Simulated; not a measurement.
# EuMn2As2: what the fields show

Input

```
crystal:
  lattice:
    - [4.287, 0.0, 0.0]
    - [-2.1435, 3.712650906, 0.0]
    - [0.0, 0.0, 7.225]
  atoms:
    - { symbol: Eu, position: [0.0, 0.0, 0.0], spin: 7.0 }
    - { symbol: As, position: [0.6666666667, 0.3333333333, 0.74] }
    - { symbol: As, position: [0.3333333333, 0.6666666667, 0.26] }
    - { symbol: Mn, position: [0.6666666667, 0.3333333333, 0.38], spin: 4.0 }
    - { symbol: Mn, position: [0.3333333333, 0.6666666667, 0.62], spin: 4.0 }
hamiltonian:
  xc: blyp
  pseudopotentials: { kind: paw }
magnetization:
  spin_polarized: true
kpoints:
  mp_grid: { grid: [7, 7, 4] }
  band_path:
    path:
      - [[0.0, 0.0, 0.0], [0.5, 0.0, 0.0], [0.3333333333, 0.3333333333, 0.0], [0.0, 0.0, 0.0], [0.0, 0.0, 0.5], [0.5, 0.0, 0.5], [0.3333333333, 0.3333333333, 0.5], [0.0, 0.0, 0.5]]
      - [[0.5, 0.0, 0.5], [0.5, 0.0, 0.0]]
      - [[0.3333333333, 0.3333333333, 0.0], [0.3333333333, 0.3333333333, 0.5]]
    npoints: 14
scf:
  occupations: { method: fermi_dirac, width: 0.05 }
  n_extra_bands: 12
output:
  forces: true
  stress: true
  eigenvalues: true
  fatbands: true
  write_density: true
  write_potential: true
  elf: true
  volumetric_format: npy
```

Launched as:

```sh
dft run input.yaml --threads 2 --pin off --max-ram 5632MiB --backend cpu --events-out ev --progress --plain --runs-dir out
```

Below, planes, directions and counts refer to the conventional cell (a = 4.29 Å, b = 4.29 Å, c = 7.22 Å, α = 90.00°, β = 90.00°, γ = 120.00°).

Space group P-3m1; not relaxed (largest force 0.3 eV/Å); the SCF solution may not be the lowest one; no Hubbard U on the f states and no spin–orbit coupling; the program warned that another magnetic order may lie lower; spin-polarised.

All numbers below come from an electronic-structure code, Kohn-Sham DFT of a periodic cell, BLYP, built-in PAW.

Core electrons are frozen (PAW), and the valence fields are smoothed inside the atomic spheres.

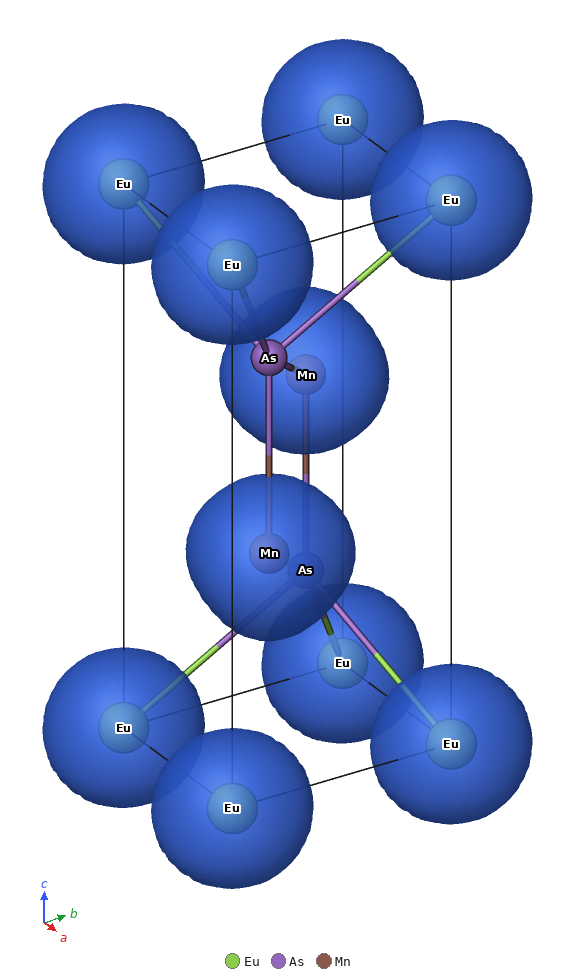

Figure 1. Isosurface of the spin density (up minus down) at +0.1 e/Å³ (blue), seen slightly off an axis. Sticks mark near contacts.

Q: Where is the spin, and how is it ordered?

A: The spin density sits on Eu: +6.7 μB; Mn: +3.6 μB (×2) in one cell of 5 atoms, with smaller moments on other sites: As (up to −0.06 μB): parallel moments (a ferromagnetic arrangement) in this solution. The cell of the calculation (5 atoms) carries 14.6 μB of net spin moment.

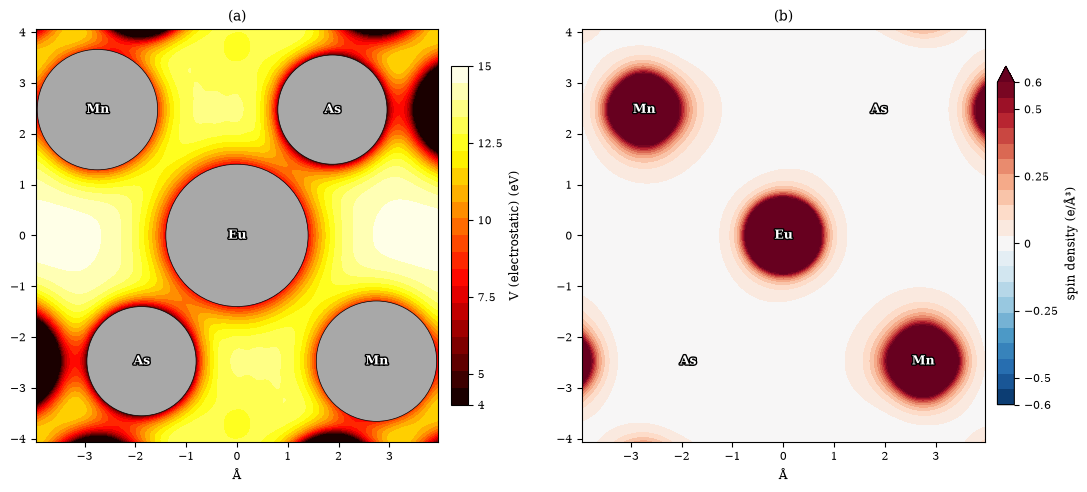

Figure 2. (a) electrostatic potential (local pseudopotential plus Hartree) felt by an electron; (b) spin density (up minus down) on the (110) plane of the conventional cell. Grey discs cover the atomic cores in the potential map.

Q: Interpret the plot.

A: The plane passes through Eu, As and Mn nuclei.

Outside the cores the potential energy rises away from the atoms and is highest about 2.6 Å from the nearest atoms; its zero is arbitrary.

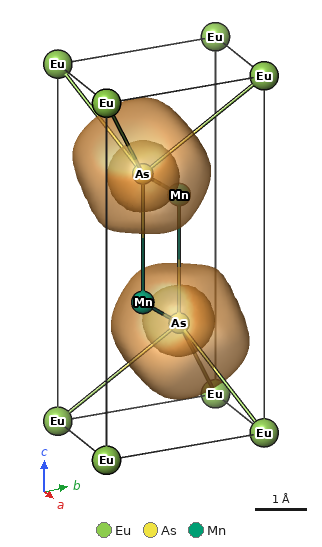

Figure 3. Isosurface of the electron localisation function at 0.6 (orange), seen slightly off an axis. Only the valence region is drawn (cores and ρ < 0.01 e/Å³ removed). Sticks mark near contacts.

Q: Identify the bonds, lone pairs and shells in this picture.

A: The surface consists of two regions wrapped around As (the valence shell of each), counted in one cell of 5 atoms. Regions shared between cells count once.


Mn–As (2.60 Å): the ELF is about 0.45 at the midpoint. Eu–As (3.11 Å): the ELF is about 0.20 at the midpoint.

Timing: the BLYP band structure behind this (5 atoms in its input) needed 45 s on 2 threads of Intel Xeon Platinum 8488C (Sapphire Rapids), with a peak memory of 0.95 GiB. The host was shared with other jobs. The program was a development build.
